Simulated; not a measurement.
# SiC: single-point calculation

- system: SiC (P6₃mc, 8 atoms in the cell)
- method: DFT, PBE, plane waves, PAW, no spin polarisation

The structure derives from a Materials Project entry.

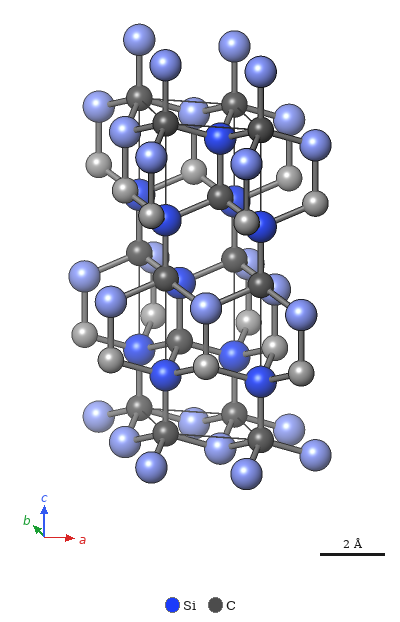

Fig. 1: The input geometry (ball-and-stick view of the cell of the calculation, seen slightly off an axis; neighbours outside the cell are drawn fainter). Near neighbours in the crystal (not all of them lie inside the picture): Si has 4 C at 1.89 to 1.90 Å; C has 4 Si at 1.89 to 1.90 Å.

**Input file**
```yaml
crystal:
  lattice:
    - [3.0941201827, -2.9e-09, 0.0]
    - [-1.5470600888, 2.679586682, 0.0]
    - [0.0, 0.0, 10.1293391947]
  atoms:
    - { symbol: Si, position: [0.6666666667, 0.3333333333, 0.9378441882] }
    - { symbol: Si, position: [0.3333333333, 0.6666666667, 0.4378441882] }
    - { symbol: Si, position: [0.0, 0.0, 0.6878995562] }
    - { symbol: Si, position: [0.0, 0.0, 0.1878995562] }
    - { symbol: C, position: [0.6666666667, 0.3333333333, 0.7498074459] }
    - { symbol: C, position: [0.3333333333, 0.6666666667, 0.2498074459] }
    - { symbol: C, position: [0.0, 0.0, 0.5004478097] }
    - { symbol: C, position: [0.0, 0.0, 0.0004478097] }
basis:
  ecutwfc: 420
  ecutrho_ratio: 4
  precision: f64
kpoints:
  mp_grid: { grid: [12, 12, 4] }
hamiltonian:
  xc: pbe
scf:
  occupations: { method: gaussian, width: 0.02 }
  eigensolver: { kind: davidson }
output:
  forces: true
  eigenvalues: true
  stress: true
```

Run as:
```bash
dft run input.yaml --threads 4 --pin off --max-ram 8192MiB --backend cpu --events-out ev --progress --plain --runs-dir out
```

**The program's output**
```
Engine: dft, x86_64-unknown-linux-gnu
Pseudopotentials: kind: paw
Pseudopotential: Si, paw, valence charge 4, recommended cutoff 420 eV (normal), Si.paw
Pseudopotential: C, paw, valence charge 4, recommended cutoff 420 eV (normal), C.paw
Functional definition: PBE
  parameter kappa = 0.804
  parameter beta = 0.06672455060314922
  exchange = pbe_x(kappa = kappa, mu = beta*pi^2/3)
  correlation = pbe_c(beta = beta)
Crystal: 8 atoms, lattice volume = 83.982 Å³
Basis set: ecut = 420 eV, 1629 PW (Γ), exchange–correlation on 48×48×144 points (8 copies of the dense FFT grid, shifted against one another)
Bands: 24, of which v1, the nominal top of the filled ones, is band 16 counted from 1 (15 counted from 0)
Symmetry: 12 space group operations
Space group: P63mc (ITA 186), of the structure as read, at distance tolerance 4.4e-5 Å
k-points: 57 of 576 (time reversal used)
Non-local potential: Si, projectors of the file, l = 0: 2, l = 1: 2, l = 2: 2
Non-local potential: C, projectors of the file, l = 0: 2, l = 1: 2, l = 2: 1
PAW form: soft (Blöchl's): semilocal exchange-correlation on the pseudo side does not see the compensation charge
PAW one-centre angular grid: Si, 110 points (default); XC on 64 Gauss nodes
PAW one-centre angular grid: C, 110 points (default); XC on 64 Gauss nodes
Initial density: superposition of atomic densities (neutral atoms: chi_scale 0, normalization atom), corrected by the library's trained network
Initial wavefunctions: pseudopotential atomic-orbital guess
Functional: x = pbe(κ = 0.804, μ = 0.2195149727645171), c = pbe(β = 0.06672455060314922)
SCF iter   1: F=—  HF=-3548.647035 eV  |F-HF|=—  |Δ(HF+E_count)|=         —  Δρ=2.69e-3  dr2=6.54e-3  ethr=1.77e-3  ⟨swp⟩=10.4  Hψ=7603  notcnv=1
preconditioner: auto → none  [insulator: Δε(μ)=2.196 eV  Ē_g=11.828 eV  σ=0.020 eV  W_gap=1.00  n_scr=6 (ndim 8)  ℏωp=22.9 eV  f_vac=0.000  D(μ)=0.00/eV (n_scr^D=0)  ε∞_Penn≈4.8]
iter 2 solved again at ethr=9.28e-7 eV; its pass at ethr=2.04e-5 eV (dr2=2.97e-4 eV) is discarded
SCF iter   2: F=—  HF=-3548.646246 eV  |F-HF|=—  |Δ(HF+E_count)|=   7.89e-4  Δρ=7.83e-4  dr2=2.96e-4  ethr=9.28e-7  ⟨swp⟩=2.6  Hψ=6553  notcnv=0  defer=3
SCF iter   3: F=—  HF=-3548.646457 eV  |F-HF|=—  |Δ(HF+E_count)|=   2.11e-4  Δρ=2.79e-4  dr2=3.03e-5  ethr=9.25e-7  ⟨swp⟩=2.8  Hψ=2089  notcnv=0
automatic band count: iteration 3 solves 19 bands in place of 24: the levels show a gap, and the empty bands left out lie too high to hold charge; the band table lists the bands solved (type scf.n_extra_bands for more)
SCF iter   4: F=—  HF=-3548.646401 eV  |F-HF|=—  |Δ(HF+E_count)|=   5.62e-5  Δρ=6.80e-5  dr2=5.46e-6  ethr=9.47e-8  ⟨swp⟩=3.4  Hψ=2913  notcnv=0
SCF iter   5: F=—  HF=-3548.646401 eV  |F-HF|=—  |Δ(HF+E_count)|=   1.03e-7  Δρ=2.11e-5  dr2=5.09e-7  ethr=1.71e-8  ⟨swp⟩=3.0  Hψ=2662  notcnv=0
SCF iter   6: F=-3548.646400 eV  HF=-3548.646400 eV  |F-HF|=7.58e-9  |Δ(HF+E_count)|=   3.54e-8  Δρ=5.33e-6  dr2=2.14e-8  ethr=1.59e-9  ⟨swp⟩=3.0  Hψ=2898  notcnv=0
SCF 1 converged in 6 iterations: F = -3548.646400 eV  dr2 = 2.14e-8
  Residual-converged pass: ⟨swp⟩=3.8  Hψ=2934  notcnv=0  max |occ|·‖R‖ = 6.6e-6 eV (tolerance 6.7e-6 eV)  dr2=2.52e-8  dr2_onsite=5.61e-10  max |Δocc| = 0.0e0
  greatest PAW one-centre occupation: 0.644 electrons in one spin orbital (limit 2), on the C atom at site 5 (counted from 0), in its partial waves of l = 0
SCF converged after 6 iterations
Free energy (F): -3548.646400 eV
Harris-Foulkes:  -3548.646400 eV  (|F-HF|=7.58e-9)
Internal energy: -3548.646400 eV  (E = F + TS)
E sigma→0 (E₀):  -3548.646400 eV
Fermi energy:    10.475362 eV
--- Per-component energies (eV) ---
  E_band       = 110.130033
  E_kinetic    = 539.773523
  E_local      = -422.785984  (includes V_loc(G=0)·N_el)
  E_nonlocal   = 206.616285
  E_hartree    = 129.635412
  E_xc         = -421.022727
  E_vxc        = -436.195418  (∫ρ·V_xc dr)
  E_paw        = -2448.067360  (= ΣΔE_a)
  E_vpaw       = -36.551416  (= ΣTr[D̂ρ^β])
  E_aug_tail   = 0.000048  (compensation charges beyond the density's cutoff)
  E_ewald      = -1132.795596
  E_smearing   = -0.000000  (= −TS)
  E_closure    = 0.000000  (closes the sum)
  Σ components = -3548.646400   (vs F -3548.646400, Δ=0.00e0)
--- Forces (eV/Å), atoms counted from 1 ---
  atom   1  Si     0.00000000     0.00000000     0.00007377
  atom   2  Si    -0.00000000     0.00000000     0.00007377
  atom   3  Si     0.00000000    -0.00000000     0.00009183
  atom   4  Si    -0.00000000     0.00000000     0.00009183
  atom   5  C      0.00000000     0.00000000    -0.00004046
  atom   6  C     -0.00000000    -0.00000000    -0.00004046
  atom   7  C     -0.00000000     0.00000000    -0.00009725
  atom   8  C      0.00000000    -0.00000000    -0.00009725
  max |Σ_I F_I| component: 5.58e-5 eV/Å
--- Stress (GPa, compression-positive) ---
        0.001439      -0.000000       0.000000
       -0.000000       0.001439      -0.000000
        0.000000      -0.000000       0.002235
  P = ⅓ Tr σ = 0.0017 GPa (0.017 kbar)
--- Band table (eV; the first three rows and the last of 57) ---
  k-point 0: bands = ["-6.0023", "-4.8391", "-4.8031", "-2.4900", "0.8354", "5.0103", "5.0503", "8.1827", "8.1827", "8.6417", "8.6417", "8.7817", "8.7817", "9.3128", "9.3633", "9.3633", "14.3188", "14.8984", "15.4648"]
  k-point 1: bands = ["-5.9267", "-5.3300", "-4.1926", "-2.8139", "1.2820", "3.6143", "6.4726", "8.2191", "8.2191", "8.4889", "8.4889", "8.8848", "8.9517", "8.9517", "9.3082", "9.3082", "14.3729", "14.7493", "15.7204"]
  k-point 2: bands = ["-5.7013", "-5.7013", "-3.4858", "-3.4858", "2.3175", "2.3175", "7.8248", "7.8248", "8.3252", "8.3252", "8.3252", "8.3252", "9.1577", "9.1577", "9.1577", "9.1577", "14.5271", "14.5271", "15.9660"]
  k-point 56: bands = ["-1.4706", "-1.4706", "-1.3961", "-1.3961", "2.0508", "2.0508", "2.3404", "2.3404", "3.6855", "3.6855", "4.4129", "4.4129", "6.6333", "6.6333", "6.9391", "6.9391", "12.6035", "12.6035", "15.9557"]
```

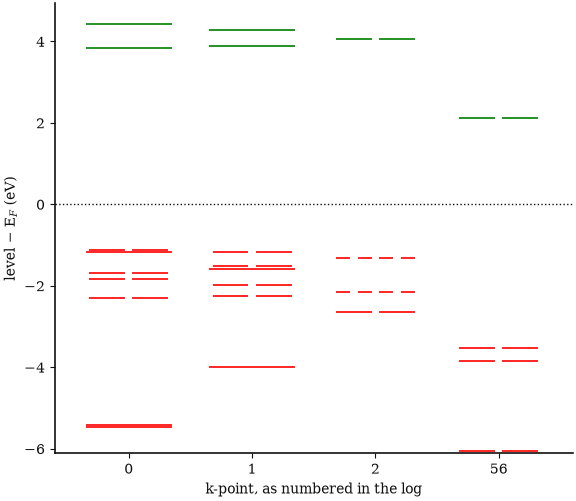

Fig. 2: Kohn–Sham levels near the Fermi level (dotted) at the few k-points that the log prints; levels within 0.02 eV of each other stand side by side. Among these points the highest filled and lowest empty levels are 3.24 eV apart; the gap on the full mesh, 2.22 eV, has an edge at a point that isn't printed.

**Summary**

| quantity | value |
| --- | --- |
| outcome | converged |
| space group (tolerance 0.01 Å) | P6₃mc (186) |
| electrons treated | 32 |
| free energy | −3548.6464 eV |
| Fermi energy | 10.475 eV |
| gap on the k-point mesh | 2.22 eV |
| pressure | 0.00 GPa |
| largest force (length of the vector) | under 0.001 eV/Å |
| hardware | 4 threads of Intel Xeon (Granite Rapids), 32 GiB of memory available, shared host |
| wall time | 1.9 s (CPU time 7 s) |
| peak memory | 0.42 GiB |

**Remarks**

Settings chosen away from the usual ones: basis.ecutrho_ratio set to 4; scf.eigensolver.kind set to davidson; basis.precision set to f64.
